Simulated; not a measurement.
# ZrRu: the cost of one run

Method: DFT r2SCAN, scalar-relativistic, plane waves, PAW.

1 further run of the same task is left out (set aside as unsound or not needed).

### 1 The system as given

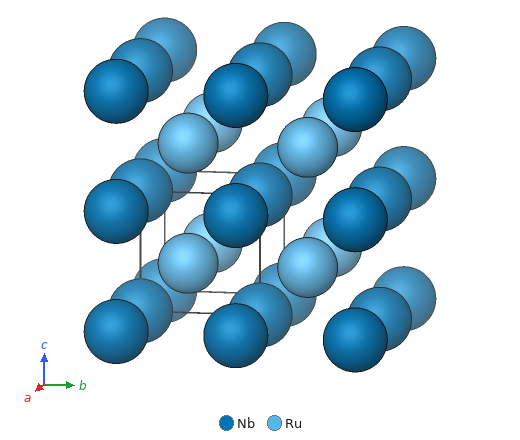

The starting structure, seen slightly off an axis (niobium blue, ruthenium blue). 2×2×2 cells are drawn. Atoms on the faces are drawn again on the opposite ones.

As a file:

```
CELL_PARAMETERS angstrom
3.15868 0.00000 0.00000
0.00000 3.15868 0.00000
0.00000 0.00000 3.15868
ATOMIC_POSITIONS crystal
Nb 0.00000 0.00000 0.00000
Ru 0.50000 0.50000 0.50000
```

This cell was relaxed beforehand with the same method: volume 15.76 Å³/atom, gap on the mesh none (metal).

### 2 The substitution Nb → Zr

ZrRu starts from the relaxed positions of NbRu, with all lengths scaled by 1.024, a guess from tabulated radii.

### 3 A first look at the start (ZrRu)

input.yaml reads:

```yaml
crystal:
  lattice:
    - [3.2356622716, 0.0, 0.0]
    - [0.0, 3.2356622716, 0.0]
    - [0.0, 0.0, 3.2356622716]
  atoms:
    - { symbol: Zr, position: [0.0, 0.0, 0.0] }
    - { symbol: Ru, position: [0.5, 0.5, 0.5] }
basis:
  ecutwfc: 500
kpoints:
  mp_grid: { grid: [6, 6, 6] }
hamiltonian:
  xc: r2scan
scf:
  occupations: { method: gaussian, width: 0.1 }
output:
  forces: true
  stress: true
  eigenvalues: true
```

Started as:

```
dft run input.yaml --threads 1 --pin off --max-ram 2560MiB --backend cpu --events-out ev --progress --plain --runs-dir out
```

Q: Estimate wall time and peak memory on 1 thread of Intel Xeon Platinum 8259CL at 2.50GHz (Skylake/Cascade Lake), shared host.

About 3.6 s, with a peak of 0.41 GiB.
